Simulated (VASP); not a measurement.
# CaF2 (Fluorite): F into a neighbouring F vacancy, part 2 of 6

How hard is this move in CaF2 (Fluorite): F into a neighbouring F vacancy? Both ends are relaxed first, then a band of images between them. The start is a cell from a database of measured crystal structures.

VASP 6.6.1; PBEsol; plane waves and PAW (Ca_pv, F).

So far. Step 2 (Relax the host): The run ended after 3 ionic steps, 0.007 eV below its first step, once forces and stress met EDIFFG = -0.02.

**3. Relax the start**

System of this step: Ca12F23 (Fluorite). The cell holds 35 atoms: 12 Ca and 23 F. Cell: a = 7.656 Å, b = 7.656 Å, c = 11.484 Å, α = 60.0°, β = 60.0°, γ = 60.0°. It derives from CaF2 (Fluorite). Nearest the centre at fractional (0.250, 0.250, 0.333): F25 at 1.35 Å, Ca5 at 1.91 Å, Ca8 at 1.94 Å, F18 at 3.02 Å, F28 at 3.02 Å, F15 at 3.03 Å, F31 at 3.03 Å, F30 at 3.03 Å. The cell carries charge +1.

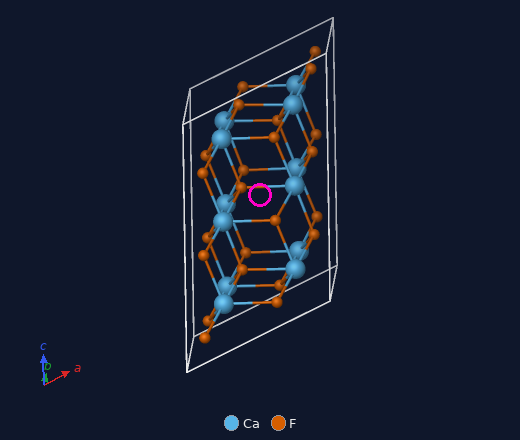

The cell of this step (calcium blue, fluorine orange). A ring marks the centre wherever it is empty.

A path needs two true minima; the start is relaxed with symmetry off.

This cell carries charge +1, set by NELECT and balanced by a uniform background.

INCAR

```
SYSTEM = Ca12F23
PREC = Normal
ENCUT = 400
EDIFF = 1E-05
NELM = 120
ISMEAR = 0
SIGMA = 0.05
LREAL = Auto
ALGO = Fast
GGA = PS
NELECT = 256
LORBIT = 11
LWAVE = .FALSE.
LCHARG = .FALSE.
NCORE = 6
IBRION = 2
NSW = 60
ISIF = 2
EDIFFG = -0.05
POTIM = 0.4
MAXMIX = 40
ISYM = 0
```

POSCAR

```
Ca12F23
1.0
    0.0000000000      5.4137210120      5.4137210120
    5.4137210120      0.0000000000      5.4137210120
    8.1205815180      8.1205815180      0.0000000000
Ca F
12 23
Direct
    0.0014896797     -0.0002689405      0.0010304253
    0.0049039979     -0.0032549489      0.3322937822
    0.0027386778     -0.0013918319      0.6662721044
    0.0005190565      0.5015006744     -0.0002760372
    0.0001688761      0.4980500224      0.3328195219
   -0.0015730047      0.5004925768      0.6678131672
    0.5009842738     -0.0009541941     -0.0012896156
    0.5047590022     -0.0010398438      0.3333477862
    0.5011958081     -0.0018414716      0.6612170525
    0.5015759130      0.4992269430     -0.0005244321
    0.4933364418      0.5052685658      0.3350369342
    0.4986460232      0.5038035428      0.6691620683
    0.3732145292      0.3774041386      0.5804646394
    0.3712694923      0.3762064520      0.9161308537
    0.3732064500      0.8764305096      0.2488688922
    0.3739541603      0.8741754380      0.5841182043
    0.3761420374      0.8750432779      0.9181001437
    0.8769366393      0.3712108825      0.2505108773
    0.8730854558      0.3802928757      0.5819700147
    0.8721506014      0.3766897545      0.9154907498
    0.8735896963      0.8727817897      0.2516120542
    0.8765519972      0.8717236819      0.5827902208
    0.8729223653      0.8709864920      0.9199223603
    0.1262426425      0.1226581991      0.0855210608
    0.1283553723      0.1225809394      0.4162824365
    0.1199703410      0.1245553530      0.7525028819
    0.1258118380      0.6270524538      0.0816940877
    0.1194222372      0.6261624519      0.4163685928
    0.1234405044      0.6241942338      0.7527138419
    0.6266901992      0.1250402348      0.0833039271
    0.6236800485      0.1259696256      0.4181783271
    0.6232705732      0.1184140582      0.7537531167
    0.6226842295      0.6220500800      0.0849584555
    0.6247752935      0.6284108507      0.4152124455
    0.6287194176      0.6257833767      0.7491684309
```

KPOINTS

```
Automatic mesh
0
Gamma
2 2 1
0 0 0
```

PAW data sets: Ca_pv and F (PBE family, release 64).

Command:

```
$ mpirun -np 6 vasp_std
```

The log of the run:

```text
[banner, memory and clock lines left out]
running    6 mpi-ranks, on    1 nodes
 distrk:  each k-point on    6 cores,    1 groups
 distr:  one band on    6 cores,    1 groups

 POSCAR found type information on POSCAR CaF
 POSCAR found :  2 types and      35 ions
 [... a notice as in an earlier step ...]

 [... a notice as in an earlier step ...]

 LDA part: xc-table for (Slater+PW92), standard interpolation
|                                                                             |
|           W    W    AA    RRRRR   N    N  II  N    N   GGGG   !!!           |
|           W    W   A  A   R    R  NN   N  II  NN   N  G    G  !!!           |
|           W    W  A    A  R    R  N N  N  II  N N  N  G       !!!           |
|           W WW W  AAAAAA  RRRRR   N  N N  II  N  N N  G  GGG   !            |
|           WW  WW  A    A  R   R   N   NN  II  N   NN  G    G                |
|           W    W  A    A  R    R  N    N  II  N    N   GGGG   !!!           |
|                                                                             |
|     Your reciprocal lattice and k-lattice belong to different lattice       |
|     classes:                                                                |
|                                                                             |
|        The reciprocal lattice is body-centered orthorhombic,                |
|        whereas your k-lattice is base-centered monoclinic.                  |
|                                                                             |
|     Results are often still useful ...                                      |
|                                                                             |

 POSCAR, INCAR and KPOINTS ok, starting setup
 FFT: planning ... GRIDC
 FFT: planning ... GRID_SOFT
 FFT: planning ... GRID
 WAVECAR not read
 entering main loop
       N       E                     dE             d eps       ncg     rms          rms(c)
DAV:   1     0.534468048031E+04    0.53447E+04   -0.63768E+04  1280   0.232E+03
DAV:   2     0.208347550768E+04   -0.32612E+04   -0.31161E+04  1232   0.733E+02
DAV:   3     0.376756330595E+03   -0.17067E+04   -0.16600E+04  1648   0.363E+02
DAV:   4    -0.184011470144E+03   -0.56077E+03   -0.54553E+03  1889   0.203E+02
DAV:   5    -0.222394078205E+03   -0.38383E+02   -0.38247E+02  1864   0.613E+01BRMIX: very serious problems
 the old and the new charge density differ
 old charge density:   257.00000 new  256.00003
    0.197E+01
RMM:   6    -0.211176098894E+03    0.11218E+02   -0.46472E+01  1868   0.192E+01    0.780E+00
RMM:   7    -0.211100105248E+03    0.75994E-01   -0.59006E+00  1899   0.637E+00    0.545E+00
RMM:   8    -0.211153664593E+03   -0.53559E-01   -0.16041E+00  1960   0.463E+00    0.159E+00
RMM:   9    -0.211123683621E+03    0.29981E-01   -0.34519E-01  1980   0.160E+00    0.713E-01
RMM:  10    -0.211177399337E+03   -0.53716E-01   -0.47863E-01  1924   0.175E+00    0.106E+00
RMM:  11    -0.211154810661E+03    0.22589E-01   -0.64139E-02  1899   0.839E-01    0.510E-01
RMM:  12    -0.211153252701E+03    0.15580E-02   -0.53504E-02  1954   0.565E-01    0.843E-02
RMM:  13    -0.211154076121E+03   -0.82342E-03   -0.75688E-03  1997   0.194E-01    0.750E-02
RMM:  14    -0.211154404039E+03   -0.32792E-03   -0.34107E-03  1903   0.116E-01    0.205E-02
RMM:  15    -0.211154564491E+03   -0.16045E-03   -0.16719E-03  1721   0.709E-02    0.866E-03
WARNING in EDDRMM: call to ZHEGV failed, returncode =   8  4     86
RMM:  16    -0.211154638231E+03   -0.73741E-04   -0.77390E-04  1501   0.490E-02    0.981E-03
RMM:  17    -0.211154675081E+03   -0.36850E-04   -0.39588E-04  1480   0.366E-02    0.732E-03
RMM:  18    -0.211154692133E+03   -0.17052E-04   -0.20413E-04  1428   0.273E-02    0.517E-03
RMM:  19    -0.211154700506E+03   -0.83730E-05   -0.10468E-04  1385   0.212E-02    0.479E-03
RMM:  20    -0.211154704202E+03   -0.36960E-05   -0.50297E-05  1221   0.152E-02
   1 F= -.21115470E+03 E0= -.21115470E+03  d E =-.211155E+03
 curvature:   0.00 expect dE= 0.000E+00 dE for cont linesearch  0.000E+00
 trial: gam= 0.00000 g(F)=  0.880E+00 g(S)=  0.000E+00 ort = 0.000E+00 (trialstep = 0.100E+01)
 search vector abs. value=  0.880E+00
 bond charge predicted
       N       E                     dE             d eps       ncg     rms          rms(c)
DAV:   1    -0.211127604455E+03    0.27096E-01   -0.11510E+02  1784   0.422E+01    0.208E+00
RMM:   2    -0.211902264999E+03   -0.77466E+00   -0.76322E+00  1860   0.106E+01    0.364E+00
RMM:   3    -0.211920575128E+03   -0.18310E-01   -0.12367E+00  1753   0.362E+00    0.296E+00
RMM:   4    -0.211844784122E+03    0.75791E-01   -0.51477E-01  1998   0.219E+00    0.210E+00
RMM:   5    -0.211851362589E+03   -0.65785E-02   -0.57672E-02  2001   0.708E-01    0.141E+00
RMM:   6    -0.211824489856E+03    0.26873E-01   -0.34512E-01  1891   0.156E+00    0.142E+00
RMM:   7    -0.211822915644E+03    0.15742E-02   -0.17884E-02  1742   0.554E-01    0.372E-01
RMM:   8    -0.211822992889E+03   -0.77245E-04   -0.97572E-03  2003   0.282E-01    0.144E-01
WARNING in EDDRMM: call to ZHEGV failed, returncode =   8  4    114
RMM:   9    -0.211823311499E+03   -0.31861E-03   -0.60245E-03  1950   0.218E-01    0.211E-01
RMM:  10    -0.211823063855E+03    0.24764E-03   -0.70084E-04  1880   0.869E-02    0.804E-02
RMM:  11    -0.211823029171E+03    0.34684E-04   -0.10632E-03  1830   0.927E-02    0.484E-02
RMM:  12    -0.211823032744E+03   -0.35729E-05   -0.11833E-04  1518   0.402E-02    0.990E-03
RMM:  13    -0.211823035198E+03   -0.24534E-05   -0.50462E-05  1348   0.229E-02
   2 F= -.21182304E+03 E0= -.21182304E+03  d E =-.668331E+00
[...]
WARNING in EDDRMM: call to ZHEGV failed, returncode =   6  3    105
[...]
WARNING in EDDRMM: call to ZHEGV failed, returncode =   6  3    126
[... from here on, the cycles between the ionic steps are left out ...]
   3 F= -.21205221E+03 E0= -.21205221E+03  d E =-.897504E+00
   4 F= -.21218313E+03 E0= -.21218313E+03  d E =-.130920E+00
   5 F= -.21229695E+03 E0= -.21229695E+03  d E =-.244742E+00
   6 F= -.21235358E+03 E0= -.21235358E+03  d E =-.566254E-01
[...]
WARNING in EDDRMM: call to ZHEGV failed, returncode =   6  3     96
   7 F= -.21236153E+03 E0= -.21236153E+03  d E =-.645847E-01
[...]
WARNING in EDDRMM: call to ZHEGV failed, returncode =   8  4     67
[...]
WARNING in EDDRMM: call to ZHEGV failed, returncode =   6  3     90
WARNING in EDDRMM: call to ZHEGV failed, returncode =   8  4    105
   8 F= -.21238438E+03 E0= -.21238438E+03  d E =-.228461E-01
[...]
WARNING in EDDRMM: call to ZHEGV failed, returncode =   8  4     71
   9 F= -.21239208E+03 E0= -.21239208E+03  d E =-.305450E-01
[...]
WARNING in EDDRMM: call to ZHEGV failed, returncode =   6  3     88
  10 F= -.21239838E+03 E0= -.21239838E+03  d E =-.629781E-02
  11 F= -.21239939E+03 E0= -.21239939E+03  d E =-.731033E-02
 curvature:  -2.36 expect dE=-0.423E-02 dE for cont linesearch -0.470E-05
 trial: gam= 0.46446 g(F)=  0.179E-02 g(S)=  0.000E+00 ort = 0.104E-03 (trialstep = 0.249E+01)
 search vector abs. value=  0.306E-02
 bond charge predicted
       N       E                     dE             d eps       ncg     rms          rms(c)
DAV:   1    -0.212384928772E+03    0.14458E-01   -0.46021E+00  1592   0.718E+00    0.330E-01
RMM:   2    -0.212400141929E+03   -0.15213E-01   -0.15643E-01  1817   0.162E+00    0.165E-01
RMM:   3    -0.212402126990E+03   -0.19851E-02   -0.22810E-02  1842   0.559E-01    0.162E-01
RMM:   4    -0.212402405924E+03   -0.27893E-03   -0.46216E-03  1999   0.223E-01    0.108E-01
WARNING in EDDRMM: call to ZHEGV failed, returncode =   6  3     62
RMM:   5    -0.212402353311E+03    0.52613E-04   -0.57036E-04  1906   0.700E-02    0.738E-02
RMM:   6    -0.212402296954E+03    0.56356E-04   -0.37193E-04  1837   0.576E-02    0.321E-02
RMM:   7    -0.212402296213E+03    0.74182E-06   -0.11787E-04  1577   0.327E-02    0.400E-02
RMM:   8    -0.212402294240E+03    0.19724E-05   -0.71577E-05  1532   0.290E-02
  12 F= -.21240229E+03 E0= -.21240229E+03  d E =-.290417E-02
 trial-energy change:   -0.002904  1 .order   -0.002798   -0.004587   -0.001009
 step:   3.0692(harm=  3.1958)  dis= 0.01278  next Energy=  -212.402412 (dE=-0.302E-02)
 reached required accuracy - stopping structural energy minimisation
```

Run time: 5.3 min. Hardware: 6 MPI ranks of AMD EPYC 9R14 (Zen 4), shared host; peak memory 0.85 GiB; 32 min of CPU time.

Parts of OUTCAR (step 3):

```text
NELECT = 256

 ion  position               nearest neighbor table
   1  0.001  1.000  0.001-  27 2.33  26 2.33  24 2.34  17 2.34  30 2.34  21 2.35  20 2.36  23 2.37
                             2 3.81   7 3.81   8 3.81   4 3.83   5 3.83  10 3.83   6 3.83  10 3.83
   2  0.005  0.997  0.332-  15 2.30  24 2.31  28 2.32  18 2.34  25 2.35  22 2.35  21 2.35  31 2.38
                            11 3.75   1 3.81   7 3.81   8 3.81   9 3.82   5 3.82   6 3.83   5 3.83
   3  0.003  0.999  0.666-  16 2.32  26 2.33  29 2.34  25 2.34  22 2.36  32 2.37  23 2.38  19 2.39
                             9 3.79  12 3.79   4 3.82   6 3.82   5 3.83   7 3.83   8 3.83   2 3.83
   4  0.001  0.502  1.000-  23 2.31  29 2.32  14 2.32  27 2.34  18 2.35  33 2.36  24 2.37  20 2.37
                            12 3.81   5 3.81   7 3.82   3 3.82   6 3.82   1 3.83  10 3.83  10 3.83
   5  0.000  0.498  0.333-  28 2.33  18 2.34  19 2.34  21 2.34  34 2.35  25 2.35  27 2.35   4 3.81
                             8 3.81  11 3.82   2 3.82   1 3.83   3 3.83   2 3.83  10 3.83  11 3.84
   6  0.998  0.500  0.668-  35 2.31  22 2.32  20 2.32  19 2.34  13 2.34  26 2.35  29 2.35  28 2.36
                            11 3.81  12 3.81  10 3.81   9 3.81   3 3.82   4 3.82   2 3.83   1 3.83
   7  0.501  0.999  0.999-  32 2.30  17 2.31  23 2.33  24 2.34  15 2.35  33 2.36  14 2.36  30 2.37
                             1 3.81   2 3.81   4 3.82  10 3.82  11 3.82  12 3.83   3 3.83  10 3.84
   8  0.505  0.999  0.333-  21 2.31  34 2.32  31 2.33  30 2.34  16 2.35  25 2.35  15 2.38   9 3.75
                             1 3.81   5 3.81  11 3.81   2 3.81  12 3.82  10 3.83   3 3.83   2 3.84
   9  0.501  0.998  0.661-  31 2.28  16 2.29  35 2.33  22 2.35  13 2.37  32 2.38  26 2.38  17 2.41
                             8 3.75  12 3.75   3 3.79   6 3.81  11 3.82   2 3.82   6 3.85  10 3.85
  10  0.502  0.499  0.999-  20 2.32  33 2.33  30 2.34  35 2.35  27 2.35  17 2.35  14 2.37  12 3.79
                             6 3.81   7 3.82   1 3.83   4 3.83   4 3.83   1 3.83   8 3.83   5 3.83
  11  0.493  0.505  0.335-  13 2.30  15 2.32  28 2.34  34 2.34  33 2.35  31 2.37  18 2.40   2 3.75
                             6 3.81   8 3.81   9 3.82   5 3.82   7 3.82   5 3.84   8 3.84  10 3.85
  12  0.499  0.504  0.669-  16 2.32  14 2.32  35 2.33  19 2.34  29 2.35  34 2.38  13 2.41  32 2.41
                             9 3.75  10 3.79   3 3.79   4 3.81   6 3.81   8 3.82   7 3.83   6 3.85
  13  0.373  0.377  0.580-  11 2.30   6 2.34   9 2.37  12 2.41
  14  0.371  0.376  0.916-  12 2.32   4 2.32   7 2.36  10 2.37
  15  0.373  0.876  0.249-   2 2.30  11 2.32   7 2.35   8 2.38
  16  0.374  0.874  0.584-   9 2.29  12 2.32   3 2.32   8 2.35
  17  0.376  0.875  0.918-   7 2.31   1 2.34  10 2.35   9 2.41
  18  0.877  0.371  0.251-   5 2.34   2 2.34   4 2.35  11 2.40
  19  0.873  0.380  0.582-   5 2.34   6 2.34  12 2.34   3 2.39
  20  0.872  0.377  0.915-  10 2.32   6 2.32   1 2.36   4 2.37
  21  0.874  0.873  0.252-   8 2.31   5 2.34   1 2.35   2 2.35
  22  0.877  0.872  0.583-   6 2.32   9 2.35   2 2.35   3 2.36
  23  0.873  0.871  0.920-   4 2.31   7 2.33   1 2.37   3 2.38
  24  0.126  0.123  0.086-   2 2.31   1 2.34   7 2.34   4 2.37
  25  0.128  0.123  0.416-   3 2.34   2 2.35   5 2.35   8 2.35
  26  0.120  0.125  0.753-   3 2.33   1 2.33   6 2.35   9 2.38
  27  0.126  0.627  0.082-   1 2.33   4 2.34  10 2.35   5 2.35
[...]
34  0.625  0.628  0.415-   8 2.32  11 2.34   5 2.35  12 2.38
  35  0.629  0.626  0.749-   6 2.31  12 2.33   9 2.33  10 2.35

 Found      4 irreducible k-points:

   k-points           NKPTS =      4   k-points in BZ     NKDIM =      4   number of bands    NBANDS=    153

   dimension x,y,z NGX =    40 NGY =   40 NGZ =   56
   dimension x,y,z NGXF=    80 NGYF=   80 NGZF=  112

   ENCUT  =  400.0 eV  29.40 Ry    5.42 a.u.  12.49 12.49 18.73*2*pi/ulx,y,z

 E-fermi :  -0.6041

 k-point     1 :       0.0000    0.0000    0.0000
  band No.  band energies     occupation
    ...
    124      -1.0743      2.00000
    125      -1.0733      2.00000
    126      -1.0327      2.00000
    127      -1.0063      2.00000
    128      -0.8690      2.00000
    129       5.9172      0.00000
    130       7.3167      0.00000
    131       7.3516      0.00000
    132       7.4399      0.00000
    133       7.5165      0.00000
    ...

 k-point     2 :       0.5000    0.0000    0.0000
  band No.  band energies     occupation
    ...
    124      -1.0760      2.00000
    125      -1.0560      2.00000
    126      -1.0118      2.00000
    127      -0.9920      2.00000
    128      -0.9648      2.00000
    129       6.5622      0.00000
    130       7.4819      0.00000
    131       7.5707      0.00000
    132       7.6072      0.00000
    133       7.6239      0.00000
    ...

  Total      -31.9013589    -31.8978132    -31.7140529      0.2419001     -0.0345470     -0.0591340
  in kB     -107.3769087   -107.3649743   -106.7464546      0.8142125     -0.1162819     -0.1990395
  external PRESSURE =    -107.1627792 kB  Pullay stress =       0.0000000 kB

  energy-cutoff  :      400.00
  volume of cell :      476.00
      direct lattice vectors                 reciprocal lattice vectors
     0.000000000  5.413721012  5.413721012    -0.092357918  0.092357918  0.092357918
     5.413721012  0.000000000  5.413721012     0.092357918 -0.092357918  0.092357918
     8.120581518  8.120581518  0.000000000     0.061571945  0.061571945 -0.061571945

 POSITION                                       TOTAL-FORCE (eV/Angst)
 -----------------------------------------------------------------------------------
      0.01543      0.01511      0.00518         0.004744      0.001024     -0.007852
      2.67573      2.67636      0.03245        -0.005498     -0.008909      0.002006
      5.41757      5.41692      0.00755        -0.008543     -0.007776      0.008518
      2.70430      5.42495      8.09691        -0.005075     -0.011226     -0.005953
      5.48800      8.06463      8.04346         0.005759      0.000468     -0.008971
      8.08715      5.41072      2.72072         0.003742      0.001692     -0.004068
      5.42328      2.70372      8.09575        -0.004467     -0.001827      0.000098
      8.06653      5.48693      8.04394        -0.013646      0.017562     -0.011608
      5.41054      8.08645      2.72088         0.006233      0.004494     -0.002962
     10.72656     10.72596      5.51893         0.003390      0.012718      0.002187
      5.48568      5.48544      5.47325         0.005649      0.008244     -0.001132
      8.14241      8.14151      5.37008        -0.009271     -0.008649      0.012463
      6.78597      6.78476      4.06121         0.015206      0.017308     -0.002845
      9.45945      9.45948      4.05060        -0.007694      0.000190      0.006689
      6.76944      4.07925      6.76076         0.002205     -0.006373      0.005981
      9.47221      6.77490      6.74401        -0.022500      0.007991      0.006424
     12.17706      9.44478      6.78427        -0.011710      0.002494      0.005377
      4.07938      6.76949      6.76123        -0.007986      0.000569     -0.001130
      6.77601      9.47056      6.74486         0.007127     -0.013489      0.000259
      9.44420     12.17610      6.78521         0.005742     -0.009029      0.004528
      6.77204      6.77285      9.45146         0.006567      0.001748      0.012513
      9.39339      9.39462      9.56092         0.011505      0.009798     -0.016534
     12.27470     12.27466      9.38253         0.016360      0.013139     -0.021936
      1.35513      1.35513      1.34764         0.000163      0.000305      0.012523
      4.06251      4.06261      1.57993         0.000531     -0.004539     -0.005823
      6.76171      6.76184      1.32466        -0.012778     -0.014207      0.001754
      4.05441      1.59070      4.06365        -0.005099      0.010223      0.000009
      6.53673      4.06408      4.05786         0.008586      0.017495     -0.000786
      9.51578      6.74009      4.04724         0.014212     -0.017396     -0.004701
      1.59090      4.05789      4.06594         0.011187     -0.017301     -0.004968
      4.06494      6.53876      4.05827         0.013569      0.005940     -0.004456
      6.73907      9.51433      4.04665        -0.013514      0.017150     -0.003464
      4.05450      4.05440      6.52964        -0.007091     -0.006977      0.000933
      6.79560      6.79637      6.73379        -0.001887     -0.017583      0.006484
      9.44571      9.44455      6.82780        -0.005716     -0.005269      0.020445
 -----------------------------------------------------------------------------------
    total drift:                                0.002420      0.003478      0.001343

  FREE ENERGIE OF THE ION-ELECTRON SYSTEM (eV)
  ---------------------------------------------------
  free  energy   TOTEN  =      -212.4022942403 eV

  energy  without entropy=     -212.4022942403  energy(sigma->0) =     -212.40229424

 total charge
# of ion       s       p       d       tot
------------------------------------------
    1        0.175   6.192   0.538   6.904
    2        0.176   6.194   0.544   6.915
    3        0.175   6.193   0.539   6.907
    4        0.174   6.191   0.535   6.899
    5        0.204   6.235   0.652   7.090
    6        0.177   6.195   0.545   6.918
    7        0.174   6.191   0.534   6.899
    8        0.203   6.234   0.650   7.088
    9        0.177   6.195   0.545   6.917
   10        0.199   6.227   0.635   7.061
   11        0.204   6.235   0.654   7.094
   12        0.186   6.210   0.582   6.978
   13        1.767   4.400   0.000   6.167
   14        1.767   4.399   0.000   6.166
   15        1.767   4.400   0.000   6.167
   16        1.767   4.398   0.000   6.164
   17        1.766   4.396   0.000   6.163
   18        1.767   4.400   0.000   6.167
   19        1.767   4.398   0.000   6.164
   20        1.766   4.396   0.000   6.163
   21        1.767   4.399   0.000   6.166
   22        1.766   4.389   0.000   6.155
   23        1.766   4.390   0.000   6.156
   24        1.767   4.402   0.000   6.169
   25        1.766   4.389   0.000   6.155
   26        1.766   4.395   0.000   6.161
   27        1.766   4.385   0.000   6.151
   28        1.766   4.390   0.000   6.156
   29        1.766   4.394   0.000   6.160
   30        1.766   4.385   0.000   6.151
   31        1.766   4.390   0.000   6.156
   32        1.766   4.394   0.000   6.160
   33        1.766   4.387   0.000   6.153
   34        1.768   4.412   0.000   6.181
   35        1.767   4.402   0.000   6.169
--------------------------------------------------
tot         42.850 175.585   6.953 225.389

[... 1 part as in an earlier step ...]

[... 4 further parts left out ...]
```

(Part 2 of 6 ends here.)

[Lines on the potential files, build, host, timing and source positions are cut from VASP's logs without a mark.]

[Logs are printed without paths, hosts, clocks, repeated set-up lines and the standing remarks that a program may print on its own settings, such as how far it seeks lower states.]

[Hosts, paths, dates, database ids (printed as entryN), source tags and the programs' standing remarks are cut or masked in the printed files.]

[Runs that stopped without an error message from VASP are left out.]
